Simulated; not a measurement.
# Neighbours in CaTi₄Cu₃O₁₂, shell by shell

CaTi₄Cu₃O₁₂, cubic, space group Im3̄ (No. 204); a = 7.363 Å. This is the relaxed structure, by PBEsol.

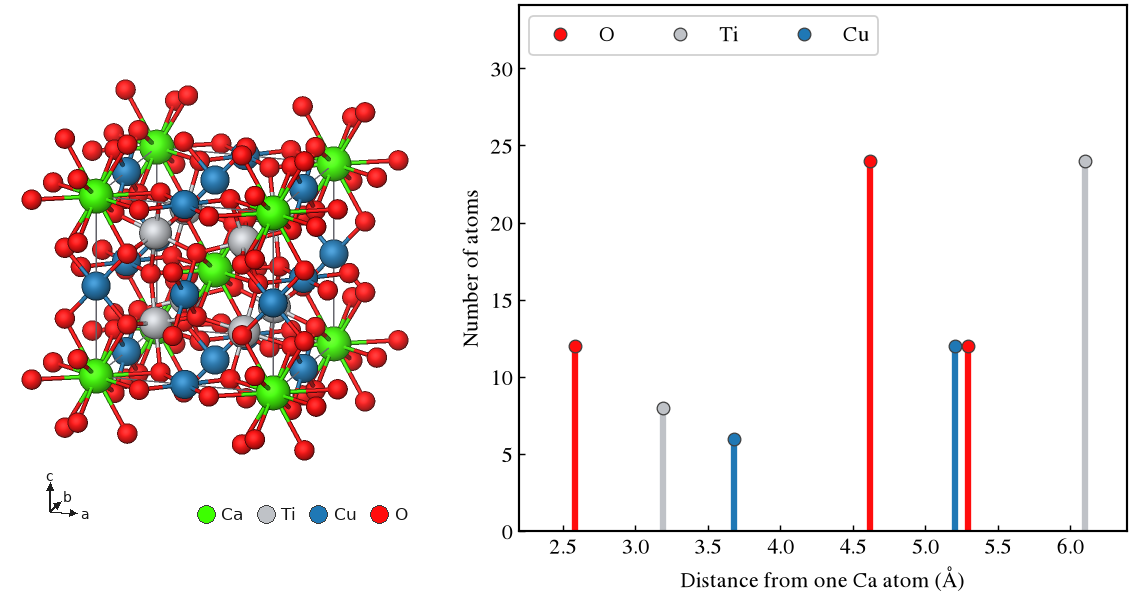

Counting outward from one Ca, the atoms come in shells: 12 O at 2.58 Å, 8 Ti at 3.19 Å, 6 Cu at 3.68 Å and 24 O at 4.62 Å. A pair distribution function has its peaks at these distances, each broadened by the atoms' motion.

| distance (Å) | element | atoms |
| --- | --- | --- |
| 2.582 | O | 12 |
| 3.188 | Ti | 8 |
| 3.682 | Cu | 6 |
| 4.619 | O | 24 |
| 5.206 | Cu | 12 |
| 5.292 | O | 12 |
| 6.105 | Ti | 24 |

Measured cost: 26 s on 1 × NVIDIA GB200 (shared by up to 2 runs) with 16 threads of Arm Neoverse V2, shared host (cell relaxation, PBEsol, spin-polarised, CaTi4Cu3O12, 20 atoms, k-mesh 8×8×8, cutoff 420 eV).
